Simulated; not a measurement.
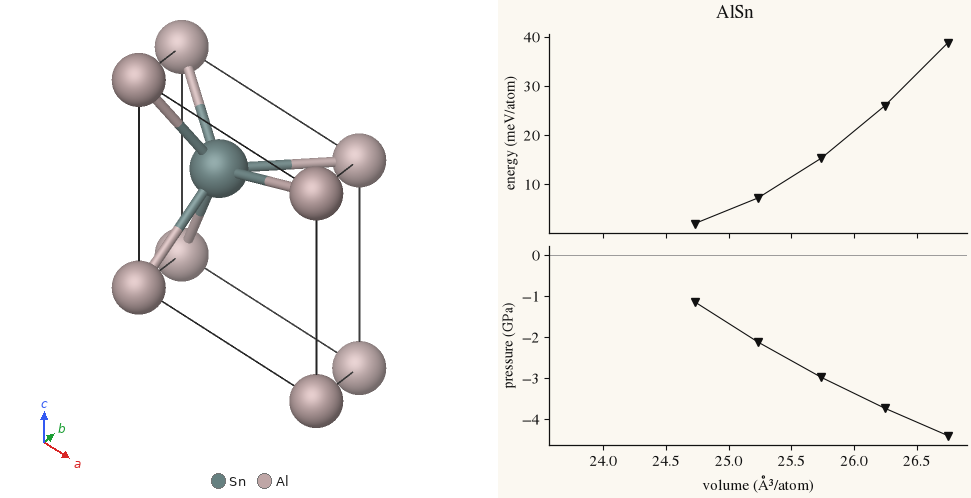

Plotted: energy and pressure against volume for AlSn, space group Pm (No. 6). The conventional cell is drawn beside the plot.

Structure:
```xyz
2
Lattice="4.1981 0.0000 0.0000 -2.0991 3.6357 0.0000 0.0000 0.0000 3.3068" Properties=species:S:1:pos:R:3 pbc="T T T"
Sn    0.0049    2.4017    1.6397
Al    0.0147    0.0155   -0.0180
```

Method: all-electron LAPW DFT, spinors without magnetism; energies at scaled volumes of the given cell, shape and fractions fixed, counted from the fit's minimum, third-order Birch-Murnaghan fit. Level: PBE with D4, spin-orbit coupling, no spin polarisation.

```
         setting                                   value
          k mesh                                   5×5×6
     occupations                       Methfessel–Paxton
  smearing width                                  0.2 eV
      potentials  all electron LAPW, scalar relativistic
program settings               basis error eV/atom 0.001
```

The points at volume 23.72 Å³/atom and 24.23 Å³/atom are left out of the plot. What values does the calculation give there?

```json
{"volume (Å³/atom)": "23.72", "energy (meV/atom)": "1.76", "pressure (GPa)": "1.20"}
{"volume (Å³/atom)": "24.23", "energy (meV/atom)": "0.01", "pressure (GPa)": "-0.05"}
```

Note: coarse k mesh; shape and atomic fractions are frozen while scaling, which makes layered, chain and framework solids too stiff.

Timing: the PBE+D4 equation of state with spin-orbit coupling behind this (2 atoms in its input) took 13 min (wall time) on one thread of Intel Xeon at 2.7 GHz. The host was shared, so the time is rough. The program was a development build.
